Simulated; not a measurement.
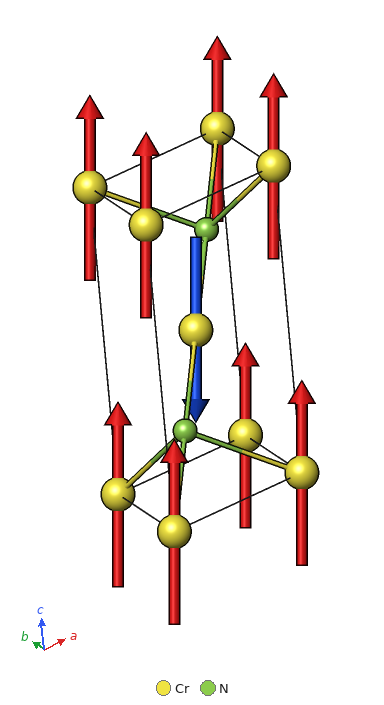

Figure: ball-and-stick view slightly off an axis. The cell (the run's own, in a reduced setting) is drawn as a box. Arrows are the site magnetic moments above 0.25 μB (those induced on non-metal atoms are left out); longer means larger, and red and blue are up and down (without spin-orbit coupling the axis itself is arbitrary).

This is the state reached for CrN. Theory: DFT PBE, scalar-relativistic, plane waves, PAW. Numerical settings: a plane-wave cutoff of 420 eV, k-points about 0.14 Å⁻¹ apart, Gaussian smearing of 0.2 eV, collinear spins.

> Name the magnetic order and give the moments.

Antiferromagnetic (within this cell). Site moments: 1 Cr +2.1 μB and 1 Cr −2.1 μB. The net spin moment of the whole cell is 0.0 μB.

Starting structure: a structure listed in the Materials Project. A relaxation with DFT PBE, scalar-relativistic, plane waves, PAW gave the geometry drawn.

Time and hardware: a run of the PBE cell relaxation behind this (4 atoms in its input) took 3.9 min of wall time on 2 threads of Intel Xeon at 2.7 GHz, with a peak memory of 1.1 GiB. The host was shared with other jobs. The program was a development build.
